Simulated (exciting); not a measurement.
# Electron–core-hole interaction in the O K spectrum of SrAs2O6, part 2 of 2

How far do the exchange and direct terms reshape the O K edge of SrAs2O6?

exciting sodium; X-ray absorption, core-level Bethe-Salpeter equation, exchange and statically screened direct term, Tamm-Dancoff, all-electron LAPW+lo LDA.

So far. Step 6 (Exchange alone): Maxima (height): 1.7 eV (0.45), 7.8 eV (0.54), 10.5 eV (0.38), 12.5 eV (0.25) and 14.6 eV (0.19); 1 lower ones aren't listed. The spectrum differs from the independent-particle run by 4 % r.m.s. Step 7 (Direct term alone): Maxima (height): -1.3 eV (1.03) and 4.6 eV (0.58). The spectrum differs from the singlet run by 7 % r.m.s.

## (9) A changed run

In this try the input is made faulty on purpose, to show what that does.

File input.xml:

```
<input>
  <title>SrAs2O6</title>
  <structure speciespath="." autormt="false" epslat="1.0e-5">
    <crystal>
      <basevect>9.2190370076 0.0000000000 0.0000000000</basevect>
      <basevect>-4.6095185038 7.9839202471 0.0000000000</basevect>
      <basevect>0.0000000000 0.0000000000 10.3010368865</basevect>
    </crystal>
    <species speciesfile="Sr.xml" rmt="2.151">
      <atom coord="0.0000000000 0.0000000000 0.0000000000"/>
    </species>
    <species speciesfile="As.xml" rmt="1.955">
      <atom coord="0.6666666667 0.3333333333 0.5000000000"/>
      <atom coord="0.3333333333 0.6666666667 0.5000000000"/>
    </species>
    <species speciesfile="O.xml" rmt="1.418">
      <atom coord="0.6164458800 0.0000000000 0.6905996400"/>
      <atom coord="0.3835541200 0.0000000000 0.3094003600"/>
      <atom coord="0.6164458800 0.6164458800 0.3094003600"/>
      <atom coord="0.3835541200 0.3835541200 0.6905996400"/>
      <atom coord="0.0000000000 0.3835541200 0.3094003600"/>
      <atom coord="0.0000000000 0.6164458800 0.6905996400"/>
    </species>
  </structure>
  <groundstate do="skip" xctype="LDA_PW" ngridk="3 3 3" rgkmax="6.5" gmaxvr="14" nempty="8" swidth="0.001" maxscl="100" epsengy="1e-5"/>
  <xs xstype="BSE" ngridk="2 2 2" ngridq="2 2 2" vkloff="0 0 0" rgkmax="6.5" nempty="47" gqmax="3" lmaxapwwf="5" lmaxemat="2" broad="0.01654" tevout="true">
    <energywindow intv="18.066 19.683" points="439"/>
    <screening screentype="full" nempty="75"/>
    <BSE xas="true" xasspecies="3" xasatom="1" xasedge="K" bsetype="singlet" nstlxas="1 43"/>
    <qpointset>
      <qpoint>0 0 0</qpoint>
    </qpointset>
    <plan>
      <doonly task="xsgeneigvec"/>
      <doonly task="writepmatxs"/>
      <doonly task="scrgeneigvec"/>
      <doonly task="scrwritepmat"/>
      <doonly task="screen"/>
      <doonly task="scrcoulint"/>
      <doonly task="exccoulint"/>
    </plan>
  </xs>
</input>
```

Command:

```
OMP_NUM_THREADS=1 mpirun -n 2 exciting
```

Numbers of over 12 decimals in the logs are rounded to 6 here.

The program printed:

```text
| EXCITING SODIUM started for task xsgeneigvec ( 301)                          =
One-shot GS runs for BSE calculations
One-shot GS runs for k+qmt/2 grids
Info(xsgeneigvec): Generating eigenvectors for Q-point      1
Info(xsgeneigvec): Generation of eigenvectors finished
| EXCITING SODIUM started for task writepmatxs ( 320)                          =
Info(writepmatxs): Momentum matrix elements finished
| EXCITING SODIUM started for task scrgeneigvec ( 401)                         =
One-shot GS runs for BSE calculations
One-shot GS runs for k+qmt/2 grids
Info(xsgeneigvec): Generating eigenvectors for Q-point      1
Using screening GS parameters.
Info(xsgeneigvec): Generation of eigenvectors finished
| EXCITING SODIUM started for task scrwritepmat ( 420)                         =
Info(writepmatxs): Momentum matrix elements finished
Info(scrwritepmat): Momentum matrix elements for screening finished
| EXCITING SODIUM started for task screen ( 430)                               =
Info(screenlauncher): Calculating screening for unshifted q-grid.
Info(screenlauncher): Number of q points:       4
Info(screenlauncher): lowest (partially)  unoccupied state:     39
Info(screenlauncher): highest (partially) occupied state  :     38
Info(screenlauncher): number of occupied states considered:   38
Info(screenlauncher): number of unoccupied states considered:   76
Info(screenlauncher): Starting loop over q-points
Info(screenlauncher): Screening for unshifted q-grid finished
Info(screenlauncher): Screening finished
| EXCITING SODIUM started for task scrcoulint ( 440)                           =
Info(scrcoulintlauncher): Setting up screened Coulomb interaction matrix W.
Info(scrcoulintlauncher): Using momentum transfer vectors from list :   1 to  1
Info(scrcoulintlauncher): Calculating screened Coulomb interaction matrix W
Info(scrcoulintlauncher): Momentum transfer list index: iqmt=  1
Info(scrcoulintlauncher): Momentum transfer: vqmtl=   0.000   0.000   0.000
Info(scrcoulintlauncher): Calculating RR block of W
Info(scrcoulint): Inspecting occupations...
Info(setranges_modxs): Number of non-reduced k-points:        8
Info(setranges_modxs): Number of states considered:       86
Info(setranges_modxs): Number of (partially) occupied states:        2
Info(setranges_modxs): Highest (partially) occupied states:       38
Info(setranges_modxs): Number of (partially) unoccupied states:       48
Info(setranges_modxs): Lowest (partially) unoccupied states:       39
Info(scrcoulint): Selecting transitions...
Info(select_transitions): Inspecting transitions in the  band interval:
  lowest occupied state:   1
  highest occupied state:   2
  lowest unoccupied state:  39
  highest unoccupied state:  81
  Opening gap with a scissor of:      0.000/H      0.000/eV
Info(select_transitions): Number of participating transitions:     688
Info(scrcoulint): Size of file SCCLI will be about     0.003968 GB
Info(scrcoulint): Using q-grid
Info(scrcoulint): Number of reduced q-points:      4
Info(scrcoulint): Number of non-reduced q-points:      8
Info(scrcoulint): Calculating W(G1,G2,qr) fourier coefficients
Info(scrcoulint): Calculating W matrix elements
Info(scrcoulintlauncher): Screened coulomb interaction finished for iqmt=   1
| EXCITING SODIUM started for task exccoulint ( 441)                           =
Info(exccoulintlauncher): Setting up exchange interaction matrix V.
Info(exccoulintlauncher): Using momentum transfer vectors from list :   1 to  1
Info(exccoulintlauncher):Calculating exchange interaction matrix V
Info(exccoulintlauncher): Momentum transfer list index: iqmt=  1
Info(exccoulintlauncher): Momentum transfer: vqmtl=   0.000   0.000   0.000
Info(exccoulintlauncher): Calculating RR block of V
Info(exccoulint): Inspecting occupations...
Info(setranges_modxs): Number of non-reduced k-points:        8
Info(setranges_modxs): Number of states considered:       86
Info(setranges_modxs): Number of (partially) occupied states:        2
Info(setranges_modxs): Highest (partially) occupied states:       38
Info(setranges_modxs): Number of (partially) unoccupied states:       48
Info(setranges_modxs): Lowest (partially) unoccupied states:       39
Info(exccoulint): Selecting transitions...
Info(select_transitions): Inspecting transitions in the  band interval:
  lowest occupied state:   1
  highest occupied state:   2
  lowest unoccupied state:  39
  highest unoccupied state:  81
  Opening gap with a scissor of:      0.000/H      0.000/eV
Info(select_transitions): Number of participating transitions:     688
Info(exccoulint): Size of file EXCLI will be about     0.003968 GB
mkdir: cannot create directory ‘EMATRAD’: File exists
```

The job ended after 6.3 min (2 MPI ranks of Arm Neoverse V1, shared host).

The run was cut off at its time limit.

What this input changed: k mesh from 3×3×3 to 2×2×2 and mesh offset from shifted to 0 0 0.

## (10) The levels of theory side by side

```tsv
level	curve passes 0.15 (eV)	highest maximum (eV)	its height
IP	0.7	7.7	0.55
RPA	0.7	7.8	0.54
direct only	-2.4	-1.3	1.03
singlet	-2.3	-1.2	1.00
```

```tsv
E (eV)	IP	RPA	direct only	singlet
-5.0	0.01	0.01	0.02	0.02
-4.0	0.01	0.01	0.03	0.03
-3.0	0.01	0.01	0.07	0.07
-2.0	0.02	0.01	0.28	0.24
-1.0	0.03	0.02	0.82	0.88
0.0	0.06	0.06	0.23	0.24
1.0	0.25	0.23	0.13	0.13
2.0	0.38	0.38	0.19	0.18
3.0	0.11	0.11	0.47	0.45
4.0	0.18	0.17	0.55	0.55
5.0	0.22	0.21	0.55	0.56
6.0	0.32	0.30	0.36	0.38
7.0	0.50	0.48	0.27	0.28
8.0	0.54	0.54	0.22	0.23
9.0	0.51	0.52	0.22	0.22
10.0	0.34	0.35	0.13	0.14
11.0	0.30	0.31	0.13	0.13
12.0	0.23	0.23	0.10	0.11
13.0	0.20	0.21	0.10	0.10
14.0	0.17	0.17	0.10	0.10
15.0	0.17	0.18	0.10	0.10
16.0	0.15	0.15	0.09	0.09
17.0	0.13	0.14	0.09	0.09
18.0	0.14	0.14	0.08	0.08
19.0	0.12	0.13	0.08	0.09
20.0	0.13	0.13	0.09	0.09
```

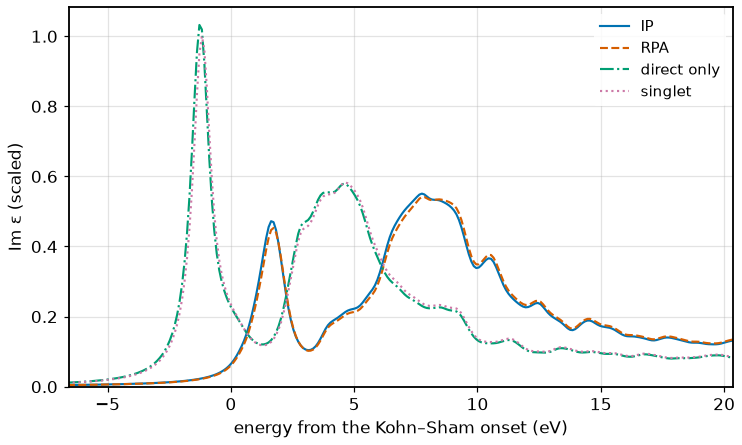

The spectrum at each level.

## (11) Outcome

| Quantity | Value |
| --- | --- |
| absorber and edge | O K, atom 4 |
| surroundings | 2 As at 1.84 Å (bent, 100°, site symmetry m) |
| first bright state | -1.23 eV from the Kohn–Sham onset, on this mesh |
| highest maximum | -1.2 eV |
| cost of the BSE run | 35 min on 2 MPI ranks of Arm Neoverse V1, shared host; the last task ran on as many threads |

What this shows: Is a core exciton bound? Yes on this mesh: the first bright state (over 5 % of the brightest) lies at -1.23 eV from the Kohn–Sham onset and at -1.64 eV from the lowest bare transition of its own mesh. Exchange alone changes the independent-particle spectrum by 4 % r.m.s. Leaving exchange out of the full kernel changes the spectrum by 7 % r.m.s. A mesh of 27 points doesn't converge binding energies, and fine structure above the first lines is partly noise of the mesh. The kernel cutoff is low for a compact core orbital, so the effect of exchange is a lower bound. The zero comes from the unshifted 3×3×3 ground-state mesh; it is exact only where the band minimum lies on that mesh. The Kohn–Sham onset, 504 eV, is no photon energy: the scale needs a rigid shift. Bands and screening come from semilocal DFT, whose small gap overscreens. Vibrations and energy-dependent lifetimes are left out. The structure is a Materials Project entry, computed there, and may be a hypothetical form.

[Banner, clock and machine lines of the logs are left out without a mark of their own.]

[Logs are printed without paths, hosts, clocks, repeated set-up lines and the standing remarks that a program may print on its own settings, such as how far it seeks lower states.]

[Hosts, paths, dates, database ids (printed as entryN), source tags and the programs' standing remarks are cut or masked in the printed files.]
